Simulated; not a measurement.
# SiC: a line through an energy map, part 2 of 2

How does the energy of SiC (P6_3mc, No. 186; 8 atoms in the cell) vary with amplitude of mode 5 (257 cm⁻¹), at amplitude of mode 4 (257 cm⁻¹) = −0.114 Å?

DFT PBE, scalar-relativistic, plane waves, PAW. The steps go on from the part before.

## (9) The run at (−0.114 Å, 0.076 Å)

File input.yaml:

```yaml
crystal:
  lattice:
    - [-3.0920366051, 0.0, 0.0]
    - [0.0, 0.0, -5.073898483]
    - [0.0, -5.3555644989, 0.0]
  atoms:
    - { symbol: Si, position: [0.4718882832, 0.9954360994, 0.1666666667] }
    - { symbol: Si, position: [0.0346121764, 0.9954360994, 0.6666666667] }
    - { symbol: Si, position: [-0.0346121764, 0.4954360994, 0.3333333333] }
    - { symbol: Si, position: [0.5281117168, 0.4954360994, 0.8333333333] }
    - { symbol: C, position: [0.4688595129, 0.6195639006, 0.1666666667] }
    - { symbol: C, position: [0.0252091992, 0.6195639006, 0.6666666667] }
    - { symbol: C, position: [-0.0252091992, 0.1195639006, 0.3333333333] }
    - { symbol: C, position: [0.5311404871, 0.1195639006, 0.8333333333] }
basis:
  ecutwfc: 520.0
kpoints:
  mp_grid: { grid: [10, 6, 6] }
hamiltonian:
  xc: pbe
  pseudopotentials: { kind: paw, paw: { folder: soft_1 } }
scf:
  occupations: { method: gaussian, width: 0.05 }
output:
  forces: true
  stress: true
  eigenvalues: true
```

Launch:

```
$ dft run input.yaml --threads 2 --pin off --max-ram 4096MiB --backend cpu --events-out ev --progress --plain --runs-dir out
```

The log of the run, shortened:

```text
[...]
SCF converged after 8 iterations
Free energy (F): -3548.461343 eV
[...]
E sigma→0 (E₀):  -3548.461343 eV
Fermi energy:    10.640353 eV
[...]
--- Forces (eV/Å), atoms counted from 1 ---
  atom   1  Si    -0.58921095     0.05711066    -0.00568361
  atom   2  Si     0.72655907     0.06079896    -0.00727682
  atom   3  Si    -0.72655907    -0.06079896    -0.00727682
  atom   4  Si     0.58921095    -0.05711066    -0.00568361
  atom   5  C     -0.28799227     0.07220240     0.00604055
  atom   6  C      0.23473825     0.06802371     0.00696051
  atom   7  C     -0.23473825    -0.06802371     0.00696051
  atom   8  C      0.28799227    -0.07220240     0.00604055
[...]
--- Stress (GPa, compression-positive) ---
       -0.737565      -0.064916       0.000000
       -0.064915      -0.020969       0.000000
        0.000000       0.000000      -0.146925
  P = ⅓ Tr σ = -0.3018 GPa (-3.018 kbar)
--- Band table (eV; the first three rows and the last of 128) ---
  k-point 0: bands = ["-6.0082", "-2.7410", "-2.4959", "-1.2656", "0.8222", "1.7097", "3.2103", "4.0594", "6.1821", "6.2078", "8.0456", "8.1155", "8.3378", "9.3288", "9.4086", "9.4981", "12.2746", "13.5988", "14.0167", "15.3221", "15.8708", "16.0118", "16.3597"]
[...]
```

It took 32 s on 2 threads of Arm Neoverse N1, shared host; peak memory 0.51 GiB.

Energy on the map's scale: 175 meV.

## (10) Point (−0.114 Å, 0.114 Å)

File input.yaml:

```yaml
crystal:
  lattice:
    - [-3.0920366051, 0.0, 0.0]
    - [0.0, 0.0, -5.073898483]
    - [0.0, -5.3555644989, 0.0]
  atoms:
    - { symbol: Si, position: [0.4595986486, 0.9954360994, 0.1666666667] }
    - { symbol: Si, position: [0.0334838128, 0.9954360994, 0.6666666667] }
    - { symbol: Si, position: [-0.0334838128, 0.4954360994, 0.3333333333] }
    - { symbol: Si, position: [0.5404013514, 0.4954360994, 0.8333333333] }
    - { symbol: C, position: [0.4699675678, 0.6195639006, 0.1666666667] }
    - { symbol: C, position: [0.0363442801, 0.6195639006, 0.6666666667] }
    - { symbol: C, position: [-0.0363442801, 0.1195639006, 0.3333333333] }
    - { symbol: C, position: [0.5300324322, 0.1195639006, 0.8333333333] }
basis:
  ecutwfc: 520.0
kpoints:
  mp_grid: { grid: [10, 6, 6] }
hamiltonian:
  xc: pbe
  pseudopotentials: { kind: paw, paw: { folder: soft_1 } }
scf:
  occupations: { method: gaussian, width: 0.05 }
output:
  forces: true
  stress: true
  eigenvalues: true
```

Launch:

```
$ dft run input.yaml --threads 2 --pin off --max-ram 4096MiB --backend cpu --events-out ev --progress --plain --runs-dir out
```

The log of the run, shortened:

```text
[...]
SCF converged after 8 iterations
Free energy (F): -3548.394005 eV
[...]
E sigma→0 (E₀):  -3548.394005 eV
Fermi energy:    10.650817 eV
[...]
--- Forces (eV/Å), atoms counted from 1 ---
  atom   1  Si    -0.84547346     0.08278166    -0.01052367
  atom   2  Si     0.69910892     0.07818895    -0.00850068
  atom   3  Si    -0.69910892    -0.07818895    -0.00850068
  atom   4  Si     0.84547346    -0.08278166    -0.01052367
  atom   5  C     -0.28230040     0.09328187     0.01007945
  atom   6  C      0.33889119     0.09843417     0.00898004
  atom   7  C     -0.33889119    -0.09843417     0.00898004
  atom   8  C      0.28230040    -0.09328187     0.01007945
[...]
--- Stress (GPa, compression-positive) ---
       -1.014058       0.066798       0.000000
        0.066798      -0.005596       0.000000
        0.000000       0.000000      -0.207663
  P = ⅓ Tr σ = -0.4091 GPa (-4.091 kbar)
--- Band table (eV; the first three rows and the last of 128) ---
  k-point 0: bands = ["-6.0069", "-2.7411", "-2.4938", "-1.2583", "0.8213", "1.7100", "3.2220", "4.0596", "6.1959", "6.2133", "8.0156", "8.1170", "8.3681", "9.3288", "9.4002", "9.5195", "12.3059", "13.5805", "13.9837", "15.2747", "15.8431", "16.0092", "16.4018"]
[...]
```

It took 32 s on 2 threads of Arm Neoverse N1, shared host; peak memory 0.52 GiB.

Energy on the map's scale: 242 meV.

## (11) The line in numbers

This closing draws on all 2 parts.

```
amplitude of mode 5 (257 cm⁻¹), largest displacement (Å)  step  energy (meV)  slope (meV per Å)  pressure (GPa)  band gap on the k-mesh (eV)  largest force on an atom (eV/Å)
                                                  −0.114     3           241              −2116          −0.390                        2.099                            0.844
                                                  −0.076     4           174              −1409          −0.290                        2.147                            0.823
                                                  −0.038     5           134               −702          −0.230                        2.192                            0.801
                                                   0.000     6           121                  5          −0.212                        2.234                            0.778
                                                   0.038     7           135                711          −0.236                        2.268                            0.754
                                                   0.076     9           175               1418          −0.302                        2.285                            0.729
                                                   0.114    10           242               2126          −0.409                        2.263                            0.850
```

Energies count from the relaxed high-symmetry cell. Slopes come from the forces (and the stress, where the cell changes), not from differences of energies.

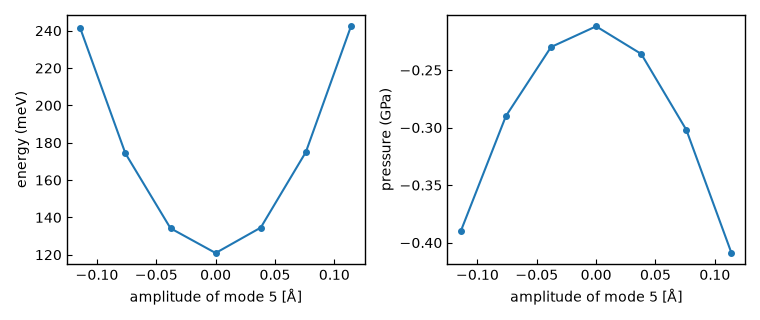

Energy and pressure along the line.

| run | outcome |
| --- | --- |
| step 8, run with xc lda, lower_state_search standard (against step 7) | converged; the pressure goes from -0.2 to -7.7 GPa; the gap on the mesh goes from 2.27 to 2.16 eV |

What this shows: Along the line the energy is lowest at 0.000 Å, 121 meV from the zero. Energies and slopes round the minimum, fitted together, put the minimum at −0.0002 Å, with a curvature of about 19000 meV per Å². The highest point computed, at 0.114 Å, lies 121 meV above the lowest. This is one cut through a surface in two coordinates; the map's lowest point lies off it.

These are semilocal Kohn-Sham gaps, which aren't the measured quantity. Such gaps usually fall short of the measured ones.
